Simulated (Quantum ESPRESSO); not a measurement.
# SrO: band edges against volume

How do the gap and the masses of SrO follow its volume? The cell was relaxed beforehand at this level; its volume lies 3.5 % over that of the starting entry.

Calculated with Quantum ESPRESSO 7.5; DFT PBE, scalar-relativistic, plane waves, SSSP efficiency pseudopotentials.

The database entry behind the starting cell differs from later determinations by our own check (about 0.5 % short), so it need not match the best structure at ambient conditions.

### 1. The starting structure

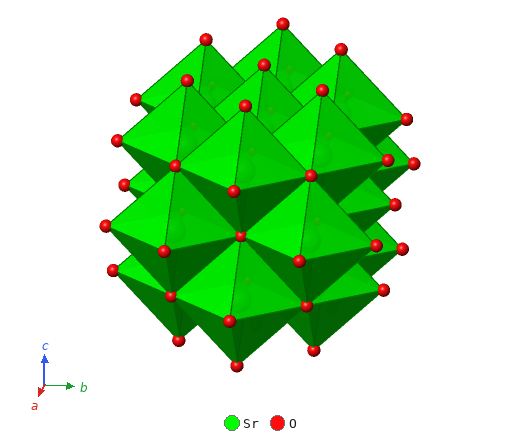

Start, viewed slightly off an axis; strontium green, oxygen red. 2×1×1 cells are drawn. This picture shows the conventional cell, with its axes. Some periodic images of atoms are drawn too.

### 2. Ground state

The ground state of the cell from which the strained cells are made.

File scf.in:

```
 &control
    calculation='scf',
    prefix='x',
    outdir='./tmp',
    pseudo_dir='./pseudo',
    tprnfor=.true.,
    tstress=.true.,
 /
 &system
    ibrav=0,
    nat=2,
    ntyp=2,
    ecutwfc=60.0,
    ecutrho=480.0,
    occupations='fixed',
    nbnd=10,
 /
 &electrons
    conv_thr=1.0d-12,
    mixing_beta=0.7,
    electron_maxstep=100,
 /
ATOMIC_SPECIES
 Sr     87.6200  Sr.upf
 O      15.9990  O.upf
CELL_PARAMETERS angstrom
     0.000000000    2.595955729    2.595955729
     2.595955729    0.000000000    2.595955729
     2.595955729    2.595955729    0.000000000
ATOMIC_POSITIONS crystal
 Sr     0.500000000   0.500000000   0.500000000
 O      0.000000000   0.000000000   0.000000000
K_POINTS automatic
 6 6 6 0 0 0
```

Run with:

```sh
OMP_NUM_THREADS=1 mpirun -n 4 pw.x -nk 4 -in scf.in > scf.out
```

What it wrote:

```text
Program PWSCF v.7.5

     This program is part of the open-source Quantum ESPRESSO suite
     for quantum simulation of materials; please cite
         "P. Giannozzi et al., J. Phys.:Condens. Matter 21 395502 (2009);
         "P. Giannozzi et al., J. Phys.:Condens. Matter 29 465901 (2017);
         "P. Giannozzi et al., J. Chem. Phys. 152 154105 (2020);
     in publications or presentations arising from this work. More details at

     file O.upf: wavefunction(s)  2P renormalized
[...]
Computing stress (Cartesian axis) and pressure

     negative rho (up, down):  6.598E-02 0.000E+00
          total   stress  (Ry/bohr**3)                   (kbar)     P=       -0.15
  -0.00000102  -0.00000000   0.00000000           -0.15       -0.00        0.00
  -0.00000000  -0.00000102  -0.00000000           -0.00       -0.15       -0.00
   0.00000000  -0.00000000  -0.00000102            0.00       -0.00       -0.15

     Writing all to output data dir ./tmp/x.save/ :
     XML data file, charge density, pseudopotentials, collected wavefunctions

   JOB DONE.
[key lines of the parts left out:]
!    total energy              =    -112.06905802 Ry
convergence has been achieved in  16 iterations
```

Wall time 7.2 s (4 MPI ranks of Intel Xeon Platinum 8488C (Sapphire Rapids), shared host); peak memory 0.1 GiB; 28 s of CPU time.

This step gave:

| Item | Value |
| --- | --- |
| free energy | -1524.7772 eV |
| energy per atom | -762.3886 eV |
| volume per atom | 17.49 Å³ |
| pressure | -0.015 GPa |
| gap on the ground-state mesh | 3.326 eV |

At this level the gap is 3.33 eV on the k-mesh of the self-consistent run, which can miss the band edges.

### 3. Cell, V/V0 = 1

The unstrained member of the series.

scf.in: that of step 2 with these lines changed.

```diff
@@ -14,7 +14,8 @@
     ecutrho=480.0,
-    occupations='fixed',
-    nbnd=10,
+    occupations='smearing',
+    smearing='gaussian',
+    degauss=0.001,
  /
  &electrons
-    conv_thr=1.0d-12,
+    conv_thr=1.0d-10,
     mixing_beta=0.7,
```

What it wrote:

```text
[banner, memory and clock lines left out]
Program PWSCF v.7.5

     file O.upf: wavefunction(s)  2P renormalized
     Message from routine setup:
     using ibrav=0 with symmetry is DISCOURAGED, use correct ibrav instead

     G-vector sticks info

     bravais-lattice index     =            0
     lattice parameter (alat)  =       6.9376  a.u.
     unit-cell volume          =     236.1122 (a.u.)^3
     number of atoms/cell      =            2
[...]
Computing stress (Cartesian axis) and pressure

     negative rho (up, down):  6.598E-02 0.000E+00
          total   stress  (Ry/bohr**3)                   (kbar)     P=       -0.16
  -0.00000109   0.00000000  -0.00000000           -0.16        0.00       -0.00
   0.00000000  -0.00000109  -0.00000000            0.00       -0.16       -0.00
  -0.00000000  -0.00000000  -0.00000109           -0.00       -0.00       -0.16

     XML data file, charge density, pseudopotentials, collected wavefunctions
[key lines of the parts left out:]
!    total energy              =    -112.06905802 Ry
the Fermi energy is     7.8185 ev
convergence has been achieved in  17 iterations
```

Wall time 7.1 s (4 MPI ranks); peak memory 0.1 GiB; 27 s of CPU time.

The pressure is -0.02 GPa.

The run ends at a pressure of -0.02 GPa.

### 4. Band edges, V/V0 = 1

Central differences along 13 directions give the curvature at each extremum. Two step lengths are used, which the caption names.

File bands.in:

```
 &control
  verbosity = 'high'
    calculation='bands',
    prefix='x',
    outdir='./tmp',
    pseudo_dir='./pseudo',
 /
 &system
  nbnd = 16
    ibrav=0,
    nat=2,
    ntyp=2,
    ecutwfc=60.0,
    ecutrho=480.0,
    occupations='smearing',
    smearing='gaussian',
    degauss=0.001,
 /
 &electrons
  diago_full_acc = .true.
  diago_thr_init = 1.0d-9
    conv_thr=1.0d-10,
    mixing_beta=0.7,
    electron_maxstep=100,
 /
ATOMIC_SPECIES
 Sr     87.6200  Sr.upf
 O      15.9990  O.upf
CELL_PARAMETERS angstrom
     0.000000000    2.595955729    2.595955729
     2.595955729    0.000000000    2.595955729
     2.595955729    2.595955729    0.000000000
ATOMIC_POSITIONS crystal
 Sr     0.500000000   0.500000000   0.500000000
 O      0.000000000   0.000000000   0.000000000
K_POINTS crystal
 212
   0.000000000 -0.500000000 -0.500000000 1
   0.000000000 -0.483473633 -0.483473633 1
   0.016526367 -0.500000000 -0.483473633 1
   0.016526367 -0.483473633 -0.500000000 1
   0.011685906 -0.488314094 -0.476628187 1
  -0.011685906 -0.488314094 -0.500000000 1
   0.011685906 -0.476628187 -0.488314094 1
  -0.011685906 -0.500000000 -0.488314094 1
      [... 204 more points cut here ...]
```

Run with:

```sh
OMP_NUM_THREADS=1 mpirun -n 4 pw.x -nk 4 -in bands.in > bands.out
```

What it wrote:

```text
[banner, memory and clock lines left out]
Program PWSCF v.7.5

     file O.upf: wavefunction(s)  2P renormalized

     Atomic positions and unit cell read from directory:
     ./tmp/x.save/

     Message from routine setup:
     using ibrav=0 with symmetry is DISCOURAGED, use correct ibrav instead

     G-vector sticks info

     bravais-lattice index     =            0
     lattice parameter (alat)  =       6.9376  a.u.
     unit-cell volume          =     236.1122 (a.u.)^3
     number of atoms/cell      =            2
     number of atomic types    =            2
[...]
k =-0.6837 0.0000-0.0000 (  1856 PWs)   bands (ev):

   -24.5179  -7.3340  -7.1233  -6.6756  -6.6756   7.2821   7.6487   7.6487
[...]
k =-0.7071 0.0234-0.0000 (  1848 PWs)   bands (ev):

[...]
k =-0.7071 0.0000 0.0234 (  1848 PWs)   bands (ev):

[...]
[... levels at further points cut ...]
          k =-0.6801-0.0270-0.0270 (  1838 PWs)   bands (ev):

   -24.5180  -7.3730  -7.1269  -6.6729  -6.6280   7.2778   7.6211   7.6351
    11.1187  15.3897  17.6206  17.7999  18.6194  18.8553  21.1124  23.7924

     XML data file, pseudopotentials, collected wavefunctions
```

It took 14 s on 4 MPI ranks; peak memory 0.09 GiB.

Principal masses from central differences at 0.008 and 0.03 1/Å; none where several bands meet, where no mass tensor could be fitted or where the gap at the point is too small for a parabola; 0.04 and 0.08 1/Å away from Γ, extrapolated to zero step, since the plane-wave count jumps with k. Band extrema:

```tsv
band	point	k1	k2	k3	valleys in the zone	degeneracy	E - E_VBM (eV)	direct gap there (eV)	m1 (m_e)	m2 (m_e)	m3 (m_e)	DOS mass of one valley (m_e)	conductivity mass (m_e)	non-parabolicity (1/eV)
conduction	X	0	-0.5	-0.5	3	1	3.326	3.423	0.407	0.407	1.23	0.587	0.523	-
conduction	Γ	0	0	0	1	1	3.801	3.801	0.336	0.336	0.336	0.336	0.336	-
valence	Γ	0	0	0	1	3	0	3.801	-	-	-	-	-	-
valence	X	0	-0.5	-0.5	3	2	-0.0973	3.423	-	-	-	-	-	-
```

The gap is 3.326 eV. Spin–orbit coupling, left out, would remix the top valence bands.

### 5. Cell, V/V0 = 0.98

The volume is imposed; shape and ions relax where symmetry leaves them free.

The cell differs from the one that the last finished run ended in (a 3.671 → 3.647 Å, b 3.671 → 3.647 Å, c 3.671 → 3.647 Å).

scf.in: that of step 3 with these lines changed.

```diff
@@ -27,5 +27,5 @@
 CELL_PARAMETERS angstrom
-     0.000000000    2.595955729    2.595955729
-     2.595955729    0.000000000    2.595955729
-     2.595955729    2.595955729    0.000000000
+     0.000000000    2.578532682    2.578532682
+     2.578532682    0.000000000    2.578532682
+     2.578532682    2.578532682    0.000000000
 ATOMIC_POSITIONS crystal
```

Run with:

```sh
OMP_NUM_THREADS=1 mpirun -n 4 pw.x -nk 4 -in scf.in > scf.out
```

What it wrote:

```text
[banner, memory and clock lines left out]
Program PWSCF v.7.5

     file O.upf: wavefunction(s)  2P renormalized
     Message from routine setup:
     using ibrav=0 with symmetry is DISCOURAGED, use correct ibrav instead

     G-vector sticks info

     bravais-lattice index     =            0
     lattice parameter (alat)  =       6.8911  a.u.
     unit-cell volume          =     231.3900 (a.u.)^3
     number of atoms/cell      =            2
[...]
Computing stress (Cartesian axis) and pressure

     negative rho (up, down):  6.599E-02 0.000E+00
          total   stress  (Ry/bohr**3)                   (kbar)     P=       17.82
   0.00012114  -0.00000000  -0.00000000           17.82       -0.00       -0.00
  -0.00000000   0.00012114  -0.00000000           -0.00       17.82       -0.00
  -0.00000000  -0.00000000   0.00012114           -0.00       -0.00       17.82

     XML data file, charge density, pseudopotentials, collected wavefunctions
[key lines of the parts left out:]
!    total energy              =    -112.06872175 Ry
the Fermi energy is     8.1818 ev
convergence has been achieved in  18 iterations
```

The job ended after 6.6 s (4 MPI ranks; peak memory 0.24 GiB; 25 s of CPU time).

A gap read on the k-mesh alone can miss the band edges.

The pressure is 1.78 GPa.

### 6. Band edges, V/V0 = 0.98

File bands.in:

```
 &control
  verbosity = 'high'
    calculation='bands',
    prefix='x',
    outdir='./tmp',
    pseudo_dir='./pseudo',
 /
 &system
  nbnd = 16
    ibrav=0,
    nat=2,
    ntyp=2,
    ecutwfc=60.0,
    ecutrho=480.0,
    occupations='smearing',
    smearing='gaussian',
    degauss=0.001,
 /
 &electrons
  diago_full_acc = .true.
  diago_thr_init = 1.0d-9
    conv_thr=1.0d-10,
    mixing_beta=0.7,
    electron_maxstep=100,
 /
ATOMIC_SPECIES
 Sr     87.6200  Sr.upf
 O      15.9990  O.upf
CELL_PARAMETERS angstrom
     0.000000000    2.578532682    2.578532682
     2.578532682    0.000000000    2.578532682
     2.578532682    2.578532682    0.000000000
ATOMIC_POSITIONS crystal
 Sr     0.500000000   0.500000000   0.500000000
 O      0.000000000   0.000000000   0.000000000
K_POINTS crystal
 212
   0.000000000  0.500000000  0.500000000 1
   0.000000000  0.516415449  0.516415449 1
   0.016415449  0.500000000  0.516415449 1
   0.016415449  0.516415449  0.500000000 1
   0.011607475  0.511607475  0.523214950 1
  -0.011607475  0.511607475  0.500000000 1
   0.011607475  0.523214950  0.511607475 1
  -0.011607475  0.500000000  0.511607475 1
      [... 204 more points cut here ...]
```

Run with:

```sh
OMP_NUM_THREADS=1 mpirun -n 4 pw.x -nk 4 -in bands.in > bands.out
```

What it wrote:

```text
[banner, memory and clock lines left out]
Program PWSCF v.7.5

     file O.upf: wavefunction(s)  2P renormalized

     Atomic positions and unit cell read from directory:
     ./tmp/x.save/

     Message from routine setup:
     using ibrav=0 with symmetry is DISCOURAGED, use correct ibrav instead

     G-vector sticks info

     bravais-lattice index     =            0
     lattice parameter (alat)  =       6.8911  a.u.
     unit-cell volume          =     231.3900 (a.u.)^3
     number of atoms/cell      =            2
     number of atomic types    =            2
[...]
k = 0.7303 0.0000-0.0000 (  1772 PWs)   bands (ev):

   -24.2098  -7.1260  -6.8898  -6.3848  -6.3848   7.5348   7.8814   7.8814
[...]
k = 0.7071 0.0232-0.0000 (  1774 PWs)   bands (ev):

[...]
k = 0.7071 0.0000 0.0232 (  1774 PWs)   bands (ev):

[...]
[... levels at further points cut ...]
          k = 0.7339-0.0268-0.0268 (  1782 PWs)   bands (ev):

   -24.2099  -7.1677  -6.8862  -6.3820  -6.3415   7.5302   7.8533   7.8673
    11.3308  15.7625  18.0089  18.1548  19.0028  19.2470  21.6009  24.2693

     XML data file, pseudopotentials, collected wavefunctions
```

Wall time 13 s (4 MPI ranks); peak memory 0.24 GiB; 52 s of CPU time.

Principal masses from central differences at 0.008 and 0.03 1/Å; none where several bands meet, where no mass tensor could be fitted or where the gap at the point is too small for a parabola; 0.04 and 0.08 1/Å away from Γ, extrapolated to zero step, since the plane-wave count jumps with k. Band extrema:

```tsv
band	point	k1	k2	k3	valleys in the zone	degeneracy	E - E_VBM (eV)	direct gap there (eV)	m1 (m_e)	m2 (m_e)	m3 (m_e)	DOS mass of one valley (m_e)	conductivity mass (m_e)	non-parabolicity (1/eV)
conduction	X	0	0.5	0.5	3	1	3.318	3.402	0.401	0.401	1.22	0.582	0.517	-
conduction	Γ	0	0	0	1	1	3.945	3.945	0.338	0.338	0.338	0.338	0.338	-
valence	Γ	0	0	0	1	3	0	3.945	-	-	-	-	-	-
valence	X	0	0.5	0.5	3	2	-0.0836	3.402	-	-	-	-	-	-
```

The gap is 3.318 eV, -8 meV against the first member of the series.

### 7. Cell, V/V0 = 1.02

The cell differs from the one that the last finished run ended in (a 3.647 → 3.696 Å, b 3.647 → 3.696 Å, c 3.647 → 3.696 Å).

scf.in: that of step 5 with these lines changed.

```diff
@@ -27,5 +27,5 @@
 CELL_PARAMETERS angstrom
-     0.000000000    2.578532682    2.578532682
-     2.578532682    0.000000000    2.578532682
-     2.578532682    2.578532682    0.000000000
+     0.000000000    2.613147990    2.613147990
+     2.613147990    0.000000000    2.613147990
+     2.613147990    2.613147990    0.000000000
 ATOMIC_POSITIONS crystal
```

Run with:

```sh
OMP_NUM_THREADS=1 mpirun -n 4 pw.x -nk 4 -in scf.in > scf.out
```

What it wrote:

```text
[banner, memory and clock lines left out]
Program PWSCF v.7.5

     file O.upf: wavefunction(s)  2P renormalized
     Message from routine setup:
     using ibrav=0 with symmetry is DISCOURAGED, use correct ibrav instead

     G-vector sticks info

     bravais-lattice index     =            0
     lattice parameter (alat)  =       6.9836  a.u.
     unit-cell volume          =     240.8345 (a.u.)^3
     number of atoms/cell      =            2
[...]
Computing stress (Cartesian axis) and pressure

     negative rho (up, down):  6.593E-02 0.000E+00
          total   stress  (Ry/bohr**3)                   (kbar)     P=      -16.25
  -0.00011049   0.00000000   0.00000000          -16.25        0.00        0.00
   0.00000000  -0.00011049   0.00000000            0.00      -16.25        0.00
   0.00000000   0.00000000  -0.00011049            0.00        0.00      -16.25

     XML data file, charge density, pseudopotentials, collected wavefunctions
[key lines of the parts left out:]
!    total energy              =    -112.06884735 Ry
the Fermi energy is    10.1816 ev
convergence has been achieved in  23 iterations
```

The job ended after 10 s (4 MPI ranks; peak memory 0.25 GiB).

The pressure is -1.62 GPa.

The run ends at a pressure of -1.62 GPa.

### 8. Band edges, V/V0 = 1.02

File bands.in:

```
 &control
  verbosity = 'high'
    calculation='bands',
    prefix='x',
    outdir='./tmp',
    pseudo_dir='./pseudo',
 /
 &system
  nbnd = 16
    ibrav=0,
    nat=2,
    ntyp=2,
    ecutwfc=60.0,
    ecutrho=480.0,
    occupations='smearing',
    smearing='gaussian',
    degauss=0.001,
 /
 &electrons
  diago_full_acc = .true.
  diago_thr_init = 1.0d-9
    conv_thr=1.0d-10,
    mixing_beta=0.7,
    electron_maxstep=100,
 /
ATOMIC_SPECIES
 Sr     87.6200  Sr.upf
 O      15.9990  O.upf
CELL_PARAMETERS angstrom
     0.000000000    2.613147990    2.613147990
     2.613147990    0.000000000    2.613147990
     2.613147990    2.613147990    0.000000000
ATOMIC_POSITIONS crystal
 Sr     0.500000000   0.500000000   0.500000000
 O      0.000000000   0.000000000   0.000000000
K_POINTS crystal
 212
   0.000000000  0.500000000  0.500000000 1
   0.000000000  0.516635817  0.516635817 1
   0.016635817  0.500000000  0.516635817 1
   0.016635817  0.516635817  0.500000000 1
   0.011763299  0.511763299  0.523526598 1
  -0.011763299  0.511763299  0.500000000 1
   0.011763299  0.523526598  0.511763299 1
  -0.011763299  0.500000000  0.511763299 1
      [... 204 more points cut here ...]
```

Run with:

```sh
OMP_NUM_THREADS=1 mpirun -n 4 pw.x -nk 4 -in bands.in > bands.out
```

What it wrote:

```text
[banner, memory and clock lines left out]
Program PWSCF v.7.5

     file O.upf: wavefunction(s)  2P renormalized

     Atomic positions and unit cell read from directory:
     ./tmp/x.save/

     Message from routine setup:
     using ibrav=0 with symmetry is DISCOURAGED, use correct ibrav instead

     G-vector sticks info

     bravais-lattice index     =            0
     lattice parameter (alat)  =       6.9836  a.u.
     unit-cell volume          =     240.8345 (a.u.)^3
     number of atoms/cell      =            2
     number of atomic types    =            2
[...]
k = 0.7306 0.0000-0.0000 (  1868 PWs)   bands (ev):

   -24.8159  -7.5456  -7.3395  -6.9575  -6.9575   7.0417   7.4268   7.4268
[...]
k = 0.7071 0.0235-0.0000 (  1872 PWs)   bands (ev):

[...]
k = 0.7071-0.0000 0.0235 (  1872 PWs)   bands (ev):

[...]
[... levels at further points cut ...]
          k = 0.7343-0.0272-0.0272 (  1882 PWs)   bands (ev):

   -24.8160  -7.5789  -7.3550  -6.9549  -6.9040   7.0377   7.3993   7.4135
    10.9137  15.0316  17.2467  17.4573  18.2497  18.4778  20.6425  23.3322

     XML data file, pseudopotentials, collected wavefunctions
```

The job ended after 15 s (4 MPI ranks; peak memory 0.25 GiB; 60 s of CPU time).

Principal masses from central differences at 0.008 and 0.03 1/Å; none where several bands meet, where no mass tensor could be fitted or where the gap at the point is too small for a parabola; 0.04 and 0.08 1/Å away from Γ, extrapolated to zero step, since the plane-wave count jumps with k. Band extrema:

```tsv
band	point	k1	k2	k3	valleys in the zone	degeneracy	E - E_VBM (eV)	direct gap there (eV)	m1 (m_e)	m2 (m_e)	m3 (m_e)	DOS mass of one valley (m_e)	conductivity mass (m_e)	non-parabolicity (1/eV)
conduction	X	0	0.5	0.5	3	1	3.332	3.441	0.412	0.412	1.23	0.593	0.529	-
conduction	Γ	0	0	0	1	1	3.665	3.665	0.334	0.334	0.334	0.334	0.334	-
valence	Γ	0	0	0	1	3	0	3.665	-	-	-	-	-	-
valence	X	0	0.5	0.5	3	2	-0.1089	3.441	-	-	-	-	-	-
```

The gap is 3.332 eV, +6 meV against the first member of the series.

### 9. Cell, V/V0 = 0.96

The cell differs from the one that the last finished run ended in (a 3.696 → 3.622 Å, b 3.696 → 3.622 Å, c 3.696 → 3.622 Å).

scf.in: that of step 7 with these lines changed.

```diff
@@ -27,5 +27,5 @@
 CELL_PARAMETERS angstrom
-     0.000000000    2.613147990    2.613147990
-     2.613147990    0.000000000    2.613147990
-     2.613147990    2.613147990    0.000000000
+     0.000000000    2.560870945    2.560870945
+     2.560870945    0.000000000    2.560870945
+     2.560870945    2.560870945    0.000000000
 ATOMIC_POSITIONS crystal
```

Run with:

```sh
OMP_NUM_THREADS=1 mpirun -n 4 pw.x -nk 4 -in scf.in > scf.out
```

What it wrote:

```text
[banner, memory and clock lines left out]
Program PWSCF v.7.5

     file O.upf: wavefunction(s)  2P renormalized
     Message from routine setup:
     using ibrav=0 with symmetry is DISCOURAGED, use correct ibrav instead

     G-vector sticks info

     bravais-lattice index     =            0
     lattice parameter (alat)  =       6.8439  a.u.
     unit-cell volume          =     226.6677 (a.u.)^3
     number of atoms/cell      =            2
[...]
Computing stress (Cartesian axis) and pressure

     negative rho (up, down):  6.616E-02 0.000E+00
          total   stress  (Ry/bohr**3)                   (kbar)     P=       37.90
   0.00025766   0.00000000   0.00000000           37.90        0.00        0.00
  -0.00000000   0.00025766   0.00000000           -0.00       37.90        0.00
   0.00000000   0.00000000   0.00025766            0.00        0.00       37.90

     XML data file, charge density, pseudopotentials, collected wavefunctions
[key lines of the parts left out:]
!    total energy              =    -112.06777653 Ry
the Fermi energy is     8.5585 ev
convergence has been achieved in  15 iterations
```

Elapsed: 6.3 s, on 4 MPI ranks; peak memory 0.25 GiB; 24 s of CPU time.

The pressure is 3.79 GPa.

The run ends at a pressure of 3.79 GPa.

[end of part 1 of 3]

[Launcher and loader lines and one remark on files are left out of these logs.]

[Logs are printed without paths, hosts, clocks, repeated set-up lines and the standing remarks that a program may print on its own settings, such as how far it seeks lower states.]

[Hosts, paths, dates, database ids (printed as entryN), source tags and the programs' standing remarks are cut or masked in the printed files.]
